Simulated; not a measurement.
# Atoms in MgO

MgO, hexagonal, space group P6₃mc (No. 186), a = 3.303 Å and c = 5.020 Å. The picture shows the structure after relaxing cell and atoms with PBEsol.

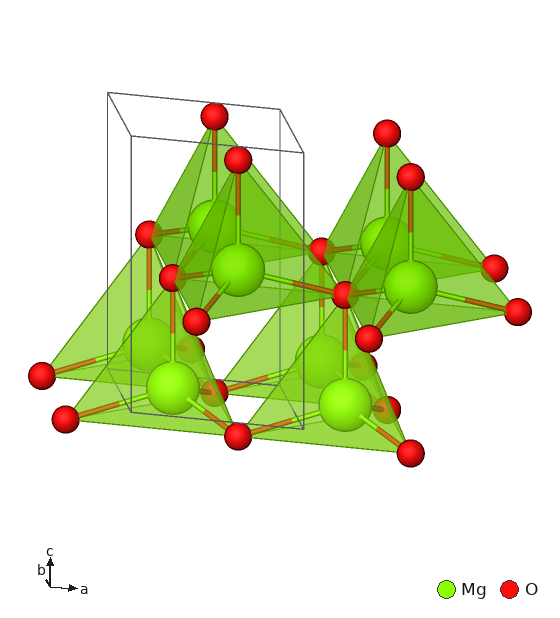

The Mg atoms sit inside the shaded polyhedra. The frame is the conventional cell. Atoms beyond the cell are drawn where they complete the neighbours of those inside.

Around each Mg lie four O, at the corners of a tetrahedron, 1.98–1.99 Å away. The MgO₄ tetrahedra share corners with one another. Each O is bound to four Mg. Taken together, the bonds run through the whole crystal in three dimensions.

The conventional cell holds 2 formula units in 47.4 Å³, which makes a density of 2.82 g/cm³. MgO normally takes another structure (Fm3̄m).

Measured cost: 7 s on 4 threads of Arm Neoverse V2, shared host (cell relaxation, PBEsol, MgO, 4 atoms, k-mesh 9×9×6, cutoff 420 eV).
